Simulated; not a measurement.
## AlNi2: geometry relaxation (part 1 of 2)

The run: geometry relaxation of AlNi2 (Pnnm, 6 atoms in the cell). Method and program: DFT PBEsol, scalar-relativistic, plane waves, PAW, no spin polarisation.

The structure was made by swapping elements on the sites of another compound; it need not be a known phase. It belongs to a series of runs on one base structure; here: B -> Al, Pd -> Ni on all its sites, cell and atoms relaxed.

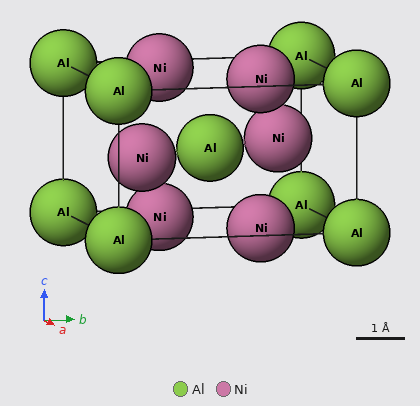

The starting structure (spheres-only view of the cell of the calculation, seen slightly off an axis). An atom can appear more than once, as a periodic image.

**The input**
```yaml
crystal:
  lattice:
    - [4.7611110928, 0.0, 0.0]
    - [0.0, 5.14649998, 0.0]
    - [0.0, 0.0, 3.1566810196]
  atoms:
    - { symbol: Al, position: [0.0, 0.0, 0.0] }
    - { symbol: Al, position: [0.5, 0.5, 0.5] }
    - { symbol: Ni, position: [0.2527230724, 0.3445926508, 0.0] }
    - { symbol: Ni, position: [0.7472769276, 0.6554073492, 0.0] }
    - { symbol: Ni, position: [0.7527230724, 0.1554073492, 0.5] }
    - { symbol: Ni, position: [0.2472769276, 0.8445926508, 0.5] }
basis:
  ecutwfc: 420
kpoints:
  mp_grid: { grid: [4, 4, 6] }
hamiltonian:
  xc: pbesol
scf:
  occupations: { method: gaussian, width: 0.1 }
output:
  forces: true
  stress: true
  eigenvalues: true
relax:
  adjacent_minimum: "off"
  f_tol: 0.05
  max_steps: 60
  cell: { stress_tol: 0.5 }
```

Machine: 1 thread of Intel Xeon @ 2.50GHz (Skylake/Cascade Lake), 16 GiB of memory available, shared host.

Run as:
```bash
dft run input.yaml --threads 1 --pin off --max-ram 2560MiB --backend cpu --events-out ev --progress --plain --runs-dir out
```

**Output**
```
Engine: dft, x86_64-unknown-linux-gnu
Pseudopotentials: kind: paw
Pseudopotential: Al, paw, valence charge 3, recommended cutoff 420 eV (normal), Al.paw
Pseudopotential: Ni, paw, valence charge 18, recommended cutoff 420 eV (normal), Ni.paw
Functional definition: PBEsol
  exchange = pbesol_x
  correlation = pbesol_c
Crystal: 6 atoms, lattice volume = 77.348 Å³
Basis set: ecut = 420 eV, 1501 PW (Γ), exchange–correlation on 64×72×48 points (8 copies of the dense FFT grid, shifted against one another)
Bands: 47, of which v1, the nominal top of the filled ones, is band 39 counted from 1 (38 counted from 0)
Symmetry: 8 space group operations
Space group: Pnnm (ITA 58), of the structure as read, at distance tolerance 4.3e-5 Å
k-points: 36 of 96
Non-local potential: Al, projectors of the file, l = 0: 2, l = 1: 2, l = 2: 1
Non-local potential: Ni, projectors of the file, l = 0: 3, l = 1: 2, l = 2: 3, l = 3: 1
PAW form: soft (Blöchl's): semilocal exchange-correlation on the pseudo side does not see the compensation charge
PAW frozen core: Al, regenerated for the run's functional, and the local potential with it (the file was generated under x = pbe(κ = 0.804, μ = 0.2195149727645171), c = pbe(β = 0.06672455060314922))
PAW frozen core: Ni, regenerated for the run's functional, and the local potential with it (the file was generated under x = pbe(κ = 0.804, μ = 0.2195149727645171), c = pbe(β = 0.06672455060314922))
PAW one-centre angular grid: Al, 110 points (default); XC on 64 Gauss nodes
PAW one-centre angular grid: Ni, 590 points (default); XC on 64 Gauss nodes
Initial density: superposition of atomic densities (neutral atoms: chi_scale 0, normalization atom), corrected by the library's trained network
Initial wavefunctions: pseudopotential atomic-orbital guess
Functional: x = pbesol(κ = 0.804, μ = 0.12345679012345678), c = pbesol(β = 0.046)
SCF iter   1: F=—  HF=-24264.872094 eV  |F-HF|=—  |Δ(HF+E_count)|=         —  Δρ=1.43e-2  dr2=9.15e-2  ethr=1.77e-3  ⟨swp⟩=6.2  Hψ=6481  notcnv=0  defer=10
preconditioner: auto → Kerker (q_TF=auto, 2.732 Å⁻¹)  [metal: Δε(μ)=0.058 eV  Ē_g=6.301 eV  σ=0.100 eV  W_gap=0.30  n_scr=30 (ndim 8)  ℏωp=28.6 eV  f_vac=0.000  D(μ)=3.84/eV (n_scr^D=38)]
SCF iter   2: F=—  HF=-24264.856888 eV  |F-HF|=—  |Δ(HF+E_count)|=   1.52e-2  Δρ=3.24e-3  dr2=5.72e-3  ethr=1.17e-4  ⟨swp⟩=2.7  Hψ=3553  notcnv=0  defer=65
SCF iter   3: F=—  HF=-24264.856157 eV  |F-HF|=—  |Δ(HF+E_count)|=   7.30e-4  Δρ=9.79e-4  dr2=6.73e-4  ethr=7.34e-6  ⟨swp⟩=1.5  Hψ=1690  notcnv=0  defer=65
SCF iter   4: F=—  HF=-24264.856103 eV  |F-HF|=—  |Δ(HF+E_count)|=   5.38e-5  Δρ=2.79e-4  dr2=4.33e-5  ethr=8.63e-7  ⟨swp⟩=2.0  Hψ=2206  notcnv=0  defer=65
SCF iter   5: F=—  HF=-24264.856008 eV  |F-HF|=—  |Δ(HF+E_count)|=   9.57e-5  Δρ=6.10e-5  dr2=3.26e-6  ethr=5.55e-8  ⟨swp⟩=2.4  Hψ=2321  notcnv=0  defer=65
SCF iter   6: F=—  HF=-24264.856007 eV  |F-HF|=—  |Δ(HF+E_count)|=   1.08e-7  Δρ=2.15e-5  dr2=5.19e-7  ethr=4.17e-9  ⟨swp⟩=2.1  Hψ=2568  notcnv=0  defer=65
SCF iter   7: F=-24264.856007 eV  HF=-24264.856007 eV  |F-HF|=2.12e-8  |Δ(HF+E_count)|=   1.31e-7  Δρ=7.92e-6  dr2=4.88e-8  ethr=1.28e-10  ⟨swp⟩=8.4  Hψ=7342  notcnv=0
SCF 1 converged in 7 iterations: F = -24264.856007 eV  dr2 = 4.88e-8
  greatest PAW one-centre occupation: 1.002 electrons in one spin orbital (limit 2), on the Ni atom at site 3 (counted from 0), in its partial waves of l = 1
relax step   1: F+E_penalty+E_count = -24264.85600726 eV  Δ(F+E_penalty+E_count) = +0.000e0 eV  max|allowed force component| = 1.280e0 eV/Å  Δτ_max = 0.0000 Å  P = +18.121 GPa  Ω = 77.348 Å³  (7 SCF iters, dr2 threshold 1.00e-7 eV, accepted)
Crystal: 6 atoms, lattice volume = 80.665 Å³
Basis set: ecut = 420 eV, 1573 PW (Γ), exchange–correlation on 64×72×48 points (8 copies of the dense FFT grid, shifted against one another)
Initial density: handed on by an earlier stage of this run
Initial wavefunctions: those handed on with the density
iter 1 solved again at ethr=3.25e-4 eV; its pass at ethr=3.10e-3 eV (dr2=2.53e-1 eV) is discarded
SCF iter   1: F=—  HF=-24265.838854 eV  |F-HF|=—  |Δ(HF+E_count)|=         —  Δρ=1.83e-2  dr2=2.52e-1  ethr=3.25e-4  ⟨swp⟩=1.4  Hψ=9018  notcnv=0
preconditioner: auto → Kerker (q_TF=auto, 2.713 Å⁻¹)  [metal: Δε(μ)=0.013 eV  Ē_g=6.076 eV  σ=0.100 eV  W_gap=0.07  n_scr=30 (ndim 8)  ℏωp=28.0 eV  f_vac=0.000  D(μ)=3.46/eV (n_scr^D=34)]
SCF iter   2: F=—  HF=-24265.778942 eV  |F-HF|=—  |Δ(HF+E_count)|=   5.99e-2  Δρ=9.67e-3  dr2=8.72e-2  ethr=3.23e-4  ⟨swp⟩=2.1  Hψ=1962  notcnv=0
SCF iter   3: F=—  HF=-24265.750704 eV  |F-HF|=—  |Δ(HF+E_count)|=   2.82e-2  Δρ=1.71e-3  dr2=2.18e-3  ethr=1.12e-4  ⟨swp⟩=2.1  Hψ=2805  notcnv=0
SCF iter   4: F=—  HF=-24265.750252 eV  |F-HF|=—  |Δ(HF+E_count)|=   4.52e-4  Δρ=9.33e-4  dr2=5.65e-4  ethr=2.79e-6  ⟨swp⟩=2.0  Hψ=2765  notcnv=0
SCF iter   5: F=—  HF=-24265.750051 eV  |F-HF|=—  |Δ(HF+E_count)|=   2.00e-4  Δρ=2.67e-4  dr2=6.52e-5  ethr=7.25e-7  ⟨swp⟩=2.1  Hψ=2437  notcnv=0
SCF iter   6: F=—  HF=-24265.750039 eV  |F-HF|=—  |Δ(HF+E_count)|=   1.25e-5  Δρ=8.62e-5  dr2=6.59e-6  ethr=8.36e-8  ⟨swp⟩=2.6  Hψ=2824  notcnv=0
SCF iter   7: F=-24265.750037 eV  HF=-24265.750037 eV  |F-HF|=1.49e-7  |Δ(HF+E_count)|=   1.94e-6  Δρ=2.52e-5  dr2=4.26e-7  ethr=7.69e-10  ⟨swp⟩=5.7  Hψ=8588  notcnv=0
SCF 2 converged in 7 iterations: F = -24265.750037 eV  dr2 = 4.26e-7
[... from here on the iterations of each SCF are left out, up to the last one ...]
relax step   2: F+E_penalty+E_count = -24265.75003658 eV  Δ(F+E_penalty+E_count) = -8.940e-1 eV  max|allowed force component| = 1.003e0 eV/Å  Δτ_max = 0.1183 Å  P = +8.185 GPa  Ω = 80.665 Å³  energy of the carried Pulay correction = -1.212e-3 eV  (7 SCF iters, dr2 threshold 6.00e-7 eV, accepted)
Crystal: 6 atoms, lattice volume = 82.611 Å³
Basis set: ecut = 420 eV, 1625 PW (Γ), exchange–correlation on 64×72×48 points (8 copies of the dense FFT grid, shifted against one another)
preconditioner: auto → Kerker (q_TF=auto, 2.702 Å⁻¹)  [metal: Δε(μ)=0.048 eV  Ē_g=5.997 eV  σ=0.100 eV  W_gap=0.27  n_scr=30 (ndim 8)  ℏωp=27.7 eV  f_vac=0.000  D(μ)=2.74/eV (n_scr^D=20)]
SCF 3 converged in 8 iterations: F = -24266.463923 eV  dr2 = 4.32e-7
relax step   3: F+E_penalty+E_count = -24266.46392316 eV  Δ(F+E_penalty+E_count) = -7.139e-1 eV  max|allowed force component| = 1.526e-1 eV/Å  Δτ_max = 0.1952 Å  P = +2.865 GPa  Ω = 82.611 Å³  energy of the carried Pulay correction = -1.900e-3 eV  (8 SCF iters, dr2 threshold 6.00e-7 eV, accepted)
Crystal: 6 atoms, lattice volume = 84.254 Å³
Basis set: ecut = 420 eV, 1627 PW (Γ), exchange–correlation on 64×72×48 points (8 copies of the dense FFT grid, shifted against one another)
preconditioner: auto → Kerker (q_TF=auto, 2.693 Å⁻¹)  [metal: Δε(μ)=0.017 eV  Ē_g=5.790 eV  σ=0.100 eV  W_gap=0.10  n_scr=30 (ndim 8)  ℏωp=27.4 eV  f_vac=0.000  D(μ)=4.38/eV (n_scr^D=38)]
SCF 4 converged in 7 iterations: F = -24266.751739 eV  dr2 = 8.25e-8
relax step   4: F+E_penalty+E_count = -24266.75173888 eV  Δ(F+E_penalty+E_count) = -2.878e-1 eV  max|allowed force component| = 4.059e-1 eV/Å  Δτ_max = 0.0788 Å  P = -0.210 GPa  Ω = 84.254 Å³  energy of the carried Pulay correction = -2.468e-3 eV  (7 SCF iters, dr2 threshold 6.00e-7 eV, accepted)
Crystal: 6 atoms, lattice volume = 84.848 Å³
Basis set: ecut = 420 eV, 1637 PW (Γ), exchange–correlation on 64×72×48 points (8 copies of the dense FFT grid, shifted against one another)
preconditioner: auto → Kerker (q_TF=auto, 2.690 Å⁻¹)  [metal: Δε(μ)=0.049 eV  Ē_g=5.804 eV  σ=0.100 eV  W_gap=0.27  n_scr=30 (ndim 8)  ℏωp=27.3 eV  f_vac=0.000  D(μ)=4.57/eV (n_scr^D=42)]
SCF 5 converged in 7 iterations: F = -24267.268974 eV  dr2 = 9.76e-8
relax step   5: F+E_penalty+E_count = -24267.26897446 eV  Δ(F+E_penalty+E_count) = -5.172e-1 eV  max|allowed force component| = 6.995e-1 eV/Å  Δτ_max = 0.0874 Å  P = -3.449 GPa  Ω = 84.848 Å³  energy of the carried Pulay correction = -2.671e-3 eV  (7 SCF iters, dr2 threshold 6.00e-7 eV, accepted)
Crystal: 6 atoms, lattice volume = 83.391 Å³
Basis set: ecut = 420 eV, 1635 PW (Γ), exchange–correlation on 64×72×48 points (8 copies of the dense FFT grid, shifted against one another)
preconditioner: auto → Resta (q_TF=auto, 2.698 Å⁻¹)  ε∞=22.5  [insulator: Δε(μ)=0.161 eV  Ē_g=5.942 eV  σ=0.100 eV  W_gap=0.56  n_scr=28 (ndim 8)  ℏωp=27.6 eV  f_vac=0.000  D(μ)=1.97/eV (n_scr^D=10)  ε∞_Penn≈22.5]
SCF 6 converged in 7 iterations: F = -24267.934700 eV  dr2 = 2.90e-7
relax step   6: F+E_penalty+E_count = -24267.93469998 eV  Δ(F+E_penalty+E_count) = -6.657e-1 eV  max|allowed force component| = 8.461e-1 eV/Å  Δτ_max = 0.0958 Å  P = -4.417 GPa  Ω = 83.391 Å³  energy of the carried Pulay correction = -2.171e-3 eV  (7 SCF iters, dr2 threshold 6.00e-7 eV, accepted)
Crystal: 6 atoms, lattice volume = 80.392 Å³
Basis set: ecut = 420 eV, 1579 PW (Γ), exchange–correlation on 64×72×48 points (8 copies of the dense FFT grid, shifted against one another)
preconditioner: auto → Kerker (q_TF=auto, 2.715 Å⁻¹)  [metal: Δε(μ)=0.027 eV  Ē_g=6.135 eV  σ=0.100 eV  W_gap=0.15  n_scr=28 (ndim 8)  ℏωp=28.1 eV  f_vac=0.000  D(μ)=1.54/eV (n_scr^D=6)]
SCF 7 converged in 7 iterations: F = -24268.589291 eV  dr2 = 3.56e-7
relax step   7: F+E_penalty+E_count = -24268.58929081 eV  Δ(F+E_penalty+E_count) = -6.546e-1 eV  max|allowed force component| = 8.891e-1 eV/Å  Δτ_max = 0.0957 Å  P = -2.652 GPa  Ω = 80.392 Å³  energy of the carried Pulay correction = -1.114e-3 eV  (7 SCF iters, dr2 threshold 6.00e-7 eV, accepted)
Crystal: 6 atoms, lattice volume = 77.043 Å³
Basis set: ecut = 420 eV, 1493 PW (Γ), exchange–correlation on 64×72×48 points (8 copies of the dense FFT grid, shifted against one another)
preconditioner: auto → Resta (q_TF=auto, 2.734 Å⁻¹)  ε∞=21.0  [insulator: Δε(μ)=0.217 eV  Ē_g=6.419 eV  σ=0.100 eV  W_gap=0.56  n_scr=28 (ndim 8)  ℏωp=28.7 eV  f_vac=0.001  D(μ)=0.32/eV (n_scr^D=0)  ε∞_Penn≈21.0]
SCF 8 converged in 7 iterations: F = -24269.084309 eV  dr2 = 3.57e-7
relax step   8: F+E_penalty+E_count = -24269.08430911 eV  Δ(F+E_penalty+E_count) = -4.950e-1 eV  max|allowed force component| = 5.892e-1 eV/Å  Δτ_max = 0.1256 Å  P = +1.203 GPa  Ω = 77.043 Å³  energy of the carried Pulay correction = +1.141e-4 eV  (7 SCF iters, dr2 threshold 6.00e-7 eV, accepted)
Crystal: 6 atoms, lattice volume = 77.436 Å³
Basis set: ecut = 420 eV, 1491 PW (Γ), exchange–correlation on 64×72×48 points (8 copies of the dense FFT grid, shifted against one another)
preconditioner: auto → Resta (q_TF=auto, 2.732 Å⁻¹)  ε∞=21.1  [insulator: Δε(μ)=0.215 eV  Ē_g=6.387 eV  σ=0.100 eV  W_gap=0.75  n_scr=28 (ndim 8)  ℏωp=28.6 eV  f_vac=0.002  D(μ)=0.45/eV (n_scr^D=0)  ε∞_Penn≈21.1]
SCF 9 converged in 7 iterations: F = -24269.211026 eV  dr2 = 9.01e-8
relax step   9: F+E_penalty+E_count = -24269.21102615 eV  Δ(F+E_penalty+E_count) = -1.267e-1 eV  max|allowed force component| = 8.503e-2 eV/Å  Δτ_max = 0.1143 Å  P = -0.882 GPa  Ω = 77.436 Å³  energy of the carried Pulay correction = -3.277e-5 eV  (7 SCF iters, dr2 threshold 6.00e-7 eV, accepted)
Crystal: 6 atoms, lattice volume = 77.018 Å³
Basis set: ecut = 420 eV, 1481 PW (Γ), exchange–correlation on 64×72×48 points (8 copies of the dense FFT grid, shifted against one another)
preconditioner: auto → Resta (q_TF=auto, 2.734 Å⁻¹)  ε∞=21.1  [insulator: Δε(μ)=0.446 eV  Ē_g=6.403 eV  σ=0.100 eV  W_gap=0.91  n_scr=28 (ndim 8)  ℏωp=28.7 eV  f_vac=0.001  D(μ)=0.57/eV (n_scr^D=2)  ε∞_Penn≈21.1]
SCF 10 converged in 6 iterations: F = -24269.216483 eV  dr2 = 1.39e-7
relax step  10: F+E_penalty+E_count = -24269.21648298 eV  Δ(F+E_penalty+E_count) = -5.457e-3 eV  max|allowed force component| = 5.705e-3 eV/Å  Δτ_max = 0.0259 Å  P = +0.403 GPa  Ω = 77.018 Å³  energy of the carried Pulay correction = +1.235e-4 eV  (6 SCF iters, dr2 threshold 6.00e-7 eV, accepted)
Crystal: 6 atoms, lattice volume = 77.200 Å³
Basis set: ecut = 420 eV, 1487 PW (Γ), exchange–correlation on 64×72×48 points (8 copies of the dense FFT grid, shifted against one another)
preconditioner: auto → Resta (q_TF=auto, 2.733 Å⁻¹)  ε∞=21.1  [insulator: Δε(μ)=0.340 eV  Ē_g=6.391 eV  σ=0.100 eV  W_gap=0.71  n_scr=28 (ndim 8)  ℏωp=28.7 eV  f_vac=0.002  D(μ)=0.46/eV (n_scr^D=0)  ε∞_Penn≈21.1]
SCF 11 converged in 6 iterations: F = -24269.219419 eV  dr2 = 4.64e-8
relax step  11: F+E_penalty+E_count = -24269.21941880 eV  Δ(F+E_penalty+E_count) = -2.936e-3 eV  max|allowed force component| = 8.654e-3 eV/Å  Δτ_max = 0.0113 Å  P = -0.054 GPa  Ω = 77.200 Å³  energy of the carried Pulay correction = +5.544e-5 eV  (6 SCF iters, dr2 threshold 6.00e-7 eV, accepted)
Basis set: ecut = 420 eV, 1487 PW (Γ), exchange–correlation on 80×54×50 points (8 copies of the dense FFT grid, shifted against one another)
Initial wavefunctions: pseudopotential atomic-orbital guess (no wavefunctions were taken with the density)
preconditioner: auto → Resta (q_TF=auto, 2.733 Å⁻¹)  ε∞=21.1  [insulator: Δε(μ)=0.347 eV  Ē_g=6.393 eV  σ=0.100 eV  W_gap=0.71  n_scr=28 (ndim 8)  ℏωp=28.7 eV  f_vac=0.002  D(μ)=0.46/eV (n_scr^D=0)  ε∞_Penn≈21.1]
SCF 12 converged in 7 iterations: F = -24269.316934 eV  dr2 = 1.82e-9
relax step  12: F+E_penalty+E_count = -24269.31693400 eV  Δ(F+E_penalty+E_count) = -9.752e-2 eV  max|allowed force component| = 3.329e-3 eV/Å  Δτ_max = 0.0000 Å  P = +2.144 GPa  Ω = 77.200 Å³  stress off target by 3.55e0 GPa  SCF on the basis re-selected at this cell (its energy is not comparable with the rows above)  (7 SCF iters)
basis re-selected at this cell: Δ(F+E_penalty+E_count) = -9.752e-2 eV, ΔP = +2.198 GPa vs the last step (what re-selecting the basis moved, of the pressure what is left beyond the Pulay correction that the steps carried, after the strain that the cell walked since its last selection, with what the two solves' SCF thresholds leave and, on support functions, any second-order correction that the steps lacked; it is no measure of the basis error at this ecutwfc). The dense FFT grid was sized anew with the basis: this SCF ran on 40×27×25 points, the steps before it on 32×36×24, so part of this shift can come from that change (see relax.cell in the input reference). This SCF's stress stands 3.55e0 GPa from its target on what of the cell is left free (relax.cell.stress_tol is 5.00e-1 GPa) and its largest allowed force component is 3.33e-3 eV/Å (relax.f_tol is 5.00e-2 eV/Å): not within both, so this SCF does not close the relaxation
Crystal: 6 atoms, lattice volume = 78.053 Å³
Basis set: ecut = 420 eV, 1527 PW (Γ), exchange–correlation on 80×54×50 points (8 copies of the dense FFT grid, shifted against one another)
preconditioner: auto → Resta (q_TF=auto, 2.728 Å⁻¹)  ε∞=21.2  [insulator: Δε(μ)=0.158 eV  Ē_g=6.344 eV  σ=0.100 eV  W_gap=0.57  n_scr=28 (ndim 8)  ℏωp=28.5 eV  f_vac=0.004  D(μ)=0.42/eV (n_scr^D=0)  ε∞_Penn≈21.2]
SCF 13 converged in 6 iterations: F = -24269.340437 eV  dr2 = 1.52e-7
relax step  13: F+E_penalty+E_count = -24269.34043662 eV  Δ(F+E_penalty+E_count) = -2.350e-2 eV  max|allowed force component| = 3.383e-3 eV/Å  Δτ_max = 0.0175 Å  P = +0.606 GPa  Ω = 78.053 Å³  energy of the carried Pulay correction = -2.635e-4 eV  (6 SCF iters, dr2 threshold 6.00e-7 eV, accepted)
Crystal: 6 atoms, lattice volume = 78.383 Å³
Basis set: ecut = 420 eV, 1509 PW (Γ), exchange–correlation on 80×54×50 points (8 copies of the dense FFT grid, shifted against one another)
preconditioner: auto → Resta (q_TF=auto, 2.726 Å⁻¹)  ε∞=21.3  [insulator: Δε(μ)=0.272 eV  Ē_g=6.320 eV  σ=0.100 eV  W_gap=0.94  n_scr=28 (ndim 8)  ℏωp=28.4 eV  f_vac=0.004  D(μ)=0.30/eV (n_scr^D=0)  ε∞_Penn≈21.3]
SCF 14 converged in 6 iterations: F = -24269.351166 eV  dr2 = 1.92e-7
relax step  14: F+E_penalty+E_count = -24269.35116633 eV  Δ(F+E_penalty+E_count) = -1.073e-2 eV  max|allowed force component| = 4.944e-3 eV/Å  Δτ_max = 0.0249 Å  P = +0.067 GPa  Ω = 78.383 Å³  energy of the carried Pulay correction = -3.615e-4 eV  (6 SCF iters, dr2 threshold 6.00e-7 eV, accepted)
Basis set: ecut = 420 eV, 1509 PW (Γ), exchange–correlation on 72×54×54 points (8 copies of the dense FFT grid, shifted against one another)
iter 1 solved again at ethr=2.39e-7 eV; its pass at ethr=3.10e-3 eV (dr2=1.87e-4 eV) is discarded
SCF iter   1: F=—  HF=-24269.351463 eV  |F-HF|=—  |Δ(HF+E_count)|=         —  Δρ=8.36e-4  dr2=1.28e-5  ethr=2.39e-7  ⟨swp⟩=3.0  Hψ=10552  notcnv=0
preconditioner: auto → Resta (q_TF=auto, 2.726 Å⁻¹)  ε∞=21.3  [insulator: Δε(μ)=0.266 eV  Ē_g=6.321 eV  σ=0.100 eV  W_gap=0.94  n_scr=28 (ndim 8)  ℏωp=28.4 eV  f_vac=0.004  D(μ)=0.31/eV (n_scr^D=0)  ε∞_Penn≈21.3]
SCF iter   2: F=—  HF=-24269.351846 eV  |F-HF|=—  |Δ(HF+E_count)|=   3.83e-4  Δρ=4.27e-4  dr2=3.92e-6  ethr=1.64e-8  ⟨swp⟩=2.0  Hψ=1885  notcnv=0
SCF iter   3: F=—  HF=-24269.351984 eV  |F-HF|=—  |Δ(HF+E_count)|=   1.38e-4  Δρ=1.31e-5  dr2=6.15e-8  ethr=5.03e-9  ⟨swp⟩=1.2  Hψ=1716  notcnv=0
iter 4 did not close the SCF: its close was put off for the readings that it lacked (scf_convergence_deferred on its scf_iter line)
SCF iter   4: F=-24269.351984 eV  HF=-24269.351984 eV  |F-HF|=3.10e-9  |Δ(HF+E_count)|=   4.63e-9  Δρ=2.32e-6  dr2=3.00e-9  ethr=7.88e-11  ⟨swp⟩=2.0  Hψ=2770  notcnv=0
iter 5 did not close the SCF: its close was put off for the readings that it lacked (scf_convergence_deferred on its scf_iter line)
SCF iter   5: F=-24269.351984 eV  HF=-24269.351984 eV  |F-HF|=9.46e-11  |Δ(HF+E_count)|=   3.08e-9  Δρ=2.05e-6  dr2=1.81e-9  ethr=3.84e-12  ⟨swp⟩=2.0  Hψ=2906  notcnv=0
SCF iter   6: F=-24269.351984 eV  HF=-24269.351984 eV  |F-HF|=1.46e-11  |Δ(HF+E_count)|=  8.51e-10  Δρ=3.39e-7  dr2=1.16e-10  ethr=2.33e-12  ⟨swp⟩=2.1  Hψ=5019  notcnv=0
SCF 15 converged in 6 iterations: F = -24269.351984 eV  dr2 = 1.16e-10
relax step  15: F+E_penalty+E_count = -24269.35198396 eV  Δ(F+E_penalty+E_count) = -8.176e-4 eV  max|allowed force component| = 5.124e-3 eV/Å  Δτ_max = 0.0000 Å  P = +0.094 GPa  Ω = 78.383 Å³  stress off target by 2.52e-1 GPa  SCF on the basis re-selected at this cell (its energy is not comparable with the rows above)  (6 SCF iters)
```

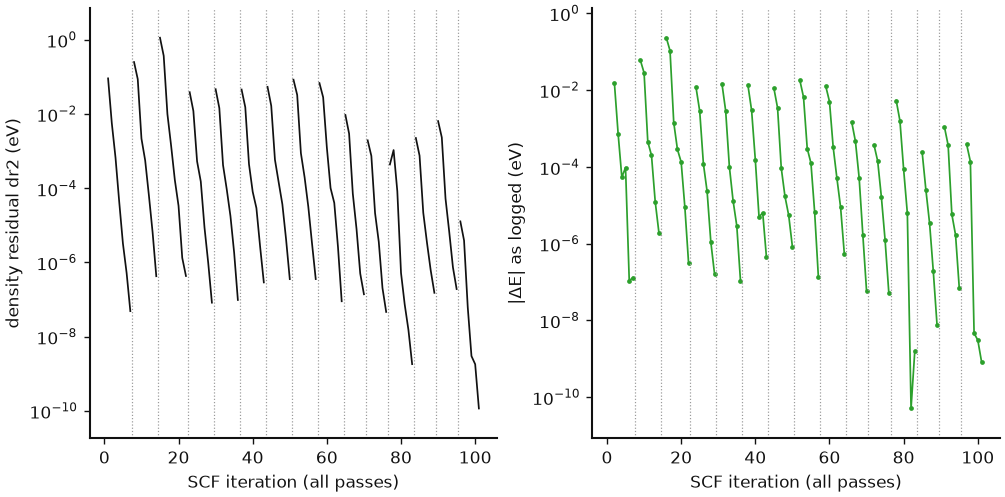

Convergence of the self-consistent field: density residual dr2 and size of the energy change against the SCF iteration. The dotted lines part the SCF passes of the relaxation: geometry steps, rejected trials and re-solves on a re-selected basis. The 15 passes take 6 to 8 iterations each, 101 in all.

Timing: the PBEsol cell relaxation behind this (6 atoms in its input) took 1.9 min of wall time on one thread of Intel Xeon Platinum 8259CL (Skylake/Cascade Lake). The machine was shared, and the program was a development build.
